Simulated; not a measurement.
# CaSnO3 (R-3): the dielectric response by several routes, part 2 of 2

Aim: the electronic dielectric constant of CaSnO3 (R-3) by perturbation theory, a sum over states and the RPA step of G0W0.

Linear response on LDA, plane waves, PAW. Known limits of the many-body steps: not at the basis limit; no spin-orbit coupling.

So far. Step 2 (Response to a homogeneous field): One over ε∞ averages 0.27, near the quarter of exact exchange in PBE0. Step 3 (Independent-particle spectrum): The sum gives ε∞ = 4.08 and 3.82 without local fields.

## Step 3: Independent-particle spectrum (continued)

Level of this step: independent-particle optics on LDA, plane waves, PAW.

The ε₂ has structure finer than the step of the table below, so its rows give means over 2 eV, whole bins alone (the curve runs from 0 to 25 eV). Peaks (eV: height): xx=yy 6.9: 5.75; zz 6.9: 4.48, 7.9: 4.37, 13.1: 3.05.

Independent particles, no local fields, Gaussian width 0.2 eV. ε₂ against photon energy; means over each step:

```csv
photon energy (eV),xx=yy,zz
2,0,0
4,0.651,0.616
6,3.13,2.46
8,4.68,3.91
10,3.49,3.07
12,2.13,2.39
14,2.00,1.91
16,1.42,1.46
18,1.02,1.31
20,0.848,0.802
22,0.635,0.681
24,0.861,0.911
```

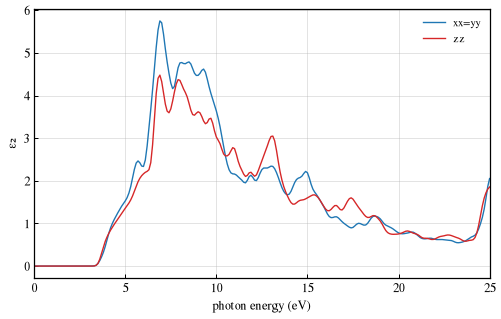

ε₂, plotted against photon energy.

The loss function has structure finer than the step of the table below, so its rows give means over 2 eV, whole bins alone (the curve runs from 0 to 25 eV). Peaks (eV: height): xx=yy 17.1: 0.889, 19.8: 0.863; zz 14.1: 0.631, 16.0: 0.639, 19.3: 0.992.

Independent particles, no local fields, Gaussian width 0.2 eV. The loss function by photon energy; means over each step:

```csv
photon energy (eV),xx=yy,zz
2,0,0
4,0.0203,0.0240
6,0.0675,0.0725
8,0.161,0.171
10,0.302,0.280
12,0.409,0.338
14,0.458,0.509
16,0.716,0.571
18,0.732,0.675
20,0.796,0.791
22,0.587,0.539
24,0.296,0.308
```

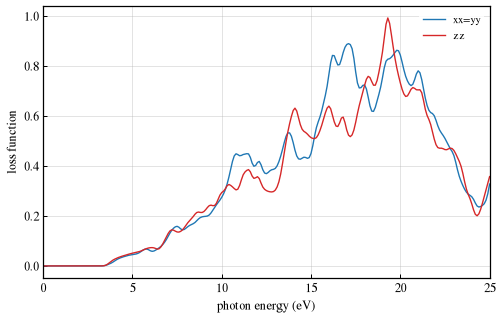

Loss function against photon energy.

## Step 4: RPA screening from the G0W0 run

Now the one-shot GW correction: screening in the RPA, then the self-energy of the levels asked for.

This step: G0W0 on LDA, plane waves, PAW.

input.yaml

```yaml
crystal:
  lattice:
    - [2.7435189152, 1.5839713842, 5.0955018022]
    - [-2.7435189152, 1.5839713842, 5.0955018022]
    - [0.0, -3.1679427685, 5.0955018022]
  atoms:
    - { symbol: Ca, position: [0.633, 0.633, 0.633] }
    - { symbol: Ca, position: [0.367, 0.367, 0.367] }
    - { symbol: Sn, position: [0.8447, 0.8447, 0.8447] }
    - { symbol: Sn, position: [0.1553, 0.1553, 0.1553] }
    - { symbol: O, position: [0.8, 0.04, 0.447] }
    - { symbol: O, position: [0.04, 0.447, 0.8] }
    - { symbol: O, position: [0.447, 0.8, 0.04] }
    - { symbol: O, position: [0.2, 0.96, 0.553] }
    - { symbol: O, position: [0.96, 0.553, 0.2] }
    - { symbol: O, position: [0.553, 0.2, 0.96] }
kpoints:
  mp_grid: { grid: [4, 4, 4] }
hamiltonian:
  xc: lda
scf:
  occupations: { method: fixed }
gw:
  n_empty_bands: 853
  ecut_chi: 200.0
  qp_bands: [v3, c3]
  qp_kpoints: band_edges
  screening: { model: contour_deformation }
```

On the command line:

```sh
$ dft run input.yaml --threads 3 --pin off --max-ram 64512MiB --backend cuda --events-out ev --progress --plain --runs-dir out --devices 1 --max-vram 24GiB  # rebuilt from the run's record
```

Numbers of over 12 decimals in the logs are rounded to 6 here.

The program printed:

```text
GPUs: using 1 of 1 available (devices: 1).
[...]
GPU FFT provider: cuFFT
GPU libraries: cuBLAS 13.8.2, cuFFT 12.4.0, cuSOLVER 12.3.4
Crystal: 10 atoms, lattice volume = 132.860 Å³
Basis set: ecut = 420 eV, 2579 PW (Γ)
Bands: 52, of which v1, the nominal top of the filled ones, is band 42 counted from 1 (41 counted from 0)
Symmetry: 6 space group operations
[...]
k-points: 14 of 64
[...]
1    41      7.1306   -25.8931     4.2582   -20.6620  0.7571     6.1446     6.1577  root
[...]
13    42      7.1512   -26.3075     4.2190   -21.1229  0.7581     6.1730     6.1856  root
    13    43     12.0188   -13.6685    -3.9625   -18.8346  0.8108    13.2335    13.2222  root
    13    44     13.7407   -10.6704    -4.0812   -15.8761  0.8129    14.8778    14.8652  root
    13    45     14.2604    -8.4317    -5.3539   -15.9282  0.8064    16.4730    16.4030  root
[key lines of the parts left out:]
SCF converged after 7 iterations
Free energy (F): -18643.899010 eV
Fermi energy:    7.351563 eV
```

The job ended after 86 s (1 × NVIDIA H100 80GB HBM3 (shared by 3 runs) with 3 threads of AMD EPYC 7R13 (Zen 3), shared host; peak memory 3.5 GiB).

Numbers from this step:

- bands summed: 895
- RPA ε∞ on this mesh (eigenvalues): 3.399, 3.782, 3.782
- plane waves in the screening matrix: 851
- G0W0 gap on the mesh: 5.184 eV
- k of the valence top: 0, 0.25, 0.25
- k of the conduction bottom: 0, 0, 0
- starting gap on the mesh: 3.268 eV
- least direct G0W0 gap on the computed points: 5.495 eV

The gap on the mesh goes from 3.27 eV to 5.18 eV, a correction of +1.92 eV. Between the two edge states, bare exchange in place of the xc potential would open the gap by 9.77 eV, and correlation takes back 7.87 eV.

Mean over the mesh in bins of 0.25 1/Å. Table of static inverse dielectric function, diagonal by length of q+G:

```csv
length of q+G (Å⁻¹),"static inverse dielectric function, diagonal"
0.34,0.294
0.98,0.411
1.76,0.588
2.50,0.726
3.25,0.820
4.26,0.894
5.00,0.929
5.76,0.954
6.50,0.972
7.19,0.982
```

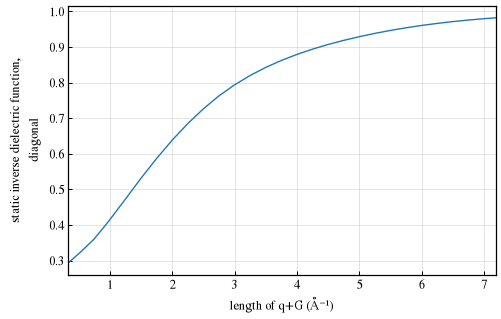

Static inverse dielectric function, diagonal against length of q+G.

## Step 5: The values together

Times are wall times on 1 × NVIDIA H100 80GB HBM3 (shared by 3 runs) with 3 threads of AMD EPYC 7R13 (Zen 3), shared host, good to a factor of about two.

```csv
method,mesh,"ε∞, low",middle,high,mean,time
perturbation theory (local fields and xc kernel),6×6×6,3.52,3.91,3.91,3.78,1.9 min
sum over states (no local fields),6×6×6,3.82,4.08,4.08,3.99,79 s
"RPA with local fields, on the GW mesh",4×4×4,3.40,3.78,3.78,3.65,86 s
```

## Step 6: Summary of results

```
perturbation theory (local fields and xc kernel) : 3.52, 3.91, 3.91
sum over states (no local fields)                : 3.82, 4.08, 4.08
RPA with local fields, on the GW mesh            : 3.40, 3.78, 3.78
```

What this shows: Mean Born effective charge: Ca1 2.48, Sn3 3.80, O5 -2.09 e. The ε₂ (xx=yy) has its highest peak at 6.9 eV. The most distinct maxima of the loss function (xx=yy) lie at 17.1 and 19.8 eV, the highest at 17.1 eV. The sum without local fields gives 3.99 in the mean against 3.78 by perturbation theory; local fields lower ε∞ and the xc kernel gives part of it back, though the sum also carries the error of its own mesh. The RPA values on the 4×4×4 mesh average 0.97 times those of perturbation theory (means 3.65 and 3.78). Without the xc kernel RPA should lie a little lower, as the mean does. LDA usually puts the gap too low, which tends to raise ε∞. Ions are clamped, so the lattice part of the static constant is not in these numbers.

[Paths, hosts, dates, memory and timing lines, banners, echoed tables and standing remarks are left out of the program output.]

[Logs are printed without paths, hosts, clocks, repeated set-up lines and the standing remarks that a program may print on its own settings, such as how far it seeks lower states.]

[Runs of the session that timed out or met a known fault of the program may be left out.]

[Cells called generated may have been cut or substituted from an entry of the Crystallography Open Database or the Materials Project.]

[Hosts, paths, dates, database ids (printed as entryN), source tags and the programs' standing remarks are cut or masked in the printed files.]
